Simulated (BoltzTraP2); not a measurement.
# BeTe: the thermopower peaks and the band gap

BeTe, hexagonal, space group P6₃mc (No. 186), a = 3.911 Å and c = 6.463 Å. Bands from the unnamed code with LDA, interpolated and summed by BoltzTraP2 with a constant relaxation time.

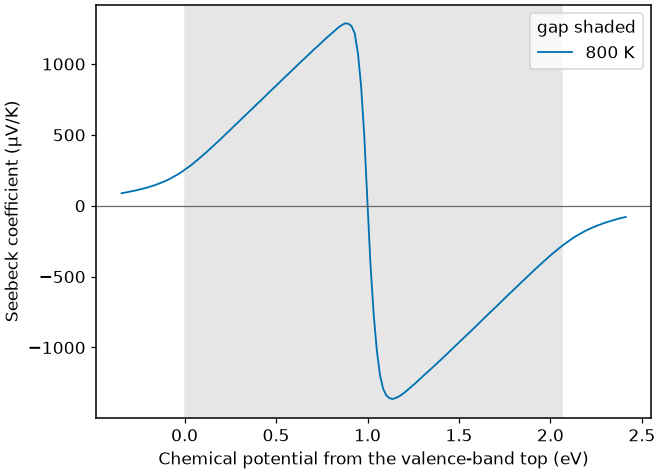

At 800 K S reaches 1286 µV/K on the hole side of the gap and −1364 µV/K on the electron side. It passes through zero at 1.00 eV, where the parts of holes and electrons cancel, close to the middle of the gap. The rule of Goldsmid and Sharp, E_g ≈ 2e|S|T at the largest |S|, gives 2.18 eV; the gap of these bands is 2.06 eV. LDA tends to make gaps too small, and the peaks with them. Spin–orbit coupling is left out; it would split the bands at the edges, which can change the curves for holes most. BeTe normally takes another structure (F4̄3m).

Values given without a source come from calculations.

Measured cost of this study's runs, whether or not they are used above (LDA, BeTe, 4 atoms), all on 2 threads of Arm Neoverse V2, shared host:

| program | run | k-mesh | cutoff | dense mesh | wall time |
| --- | --- | --- | --- | --- | --- |
| unnamed code | cell relaxation | 9×9×4 | 420 eV | – | 13 s |
| unnamed code | SCF, dense-mesh levels and bands, from a saved state | 9×9×4 | 420 eV | 18×18×10 | 25 s |
| BoltzTraP2 | BoltzTraP2 interpolation and integration | – | – | 18×18×10 | 5.3 s |
